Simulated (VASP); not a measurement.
# Electron bands of CsI, by element

CsI (space group Pm3̄m, No. 221), a = 4.567 Å. Computed with LDA in VASP (a plane-wave cutoff of 350 eV and 6 × 6 × 6 k-points). The size of the dots shows how much of each state lies on each element, as shares of the weight projected on atoms.

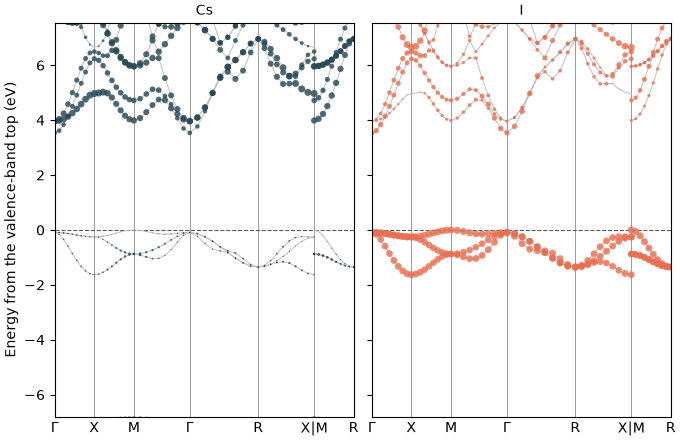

At the valence-band top, at M, nearly all of the weight lies on I. At the conduction-band bottom, at Γ, 57 % of the weight lies on I and 43 % on Cs. On the lines shown, the highest filled state is at M, the lowest empty one at Γ. That makes an indirect gap of 3.54 eV. Vertical transitions start at 3.63 eV, at Γ. Gaps from LDA tend to fall short of measured ones, often by a third or more. Spin–orbit coupling is left out; with I in the crystal it would split and shift some of these bands, gaps included.

Cost of the run (VASP, SCF and bands, LDA, CsI, 2 atoms, k-mesh 6×6×6, cutoff 350 eV): 10 s of wall time on 4 MPI ranks of AMD EPYC 7R43 (Zen 3), shared host.
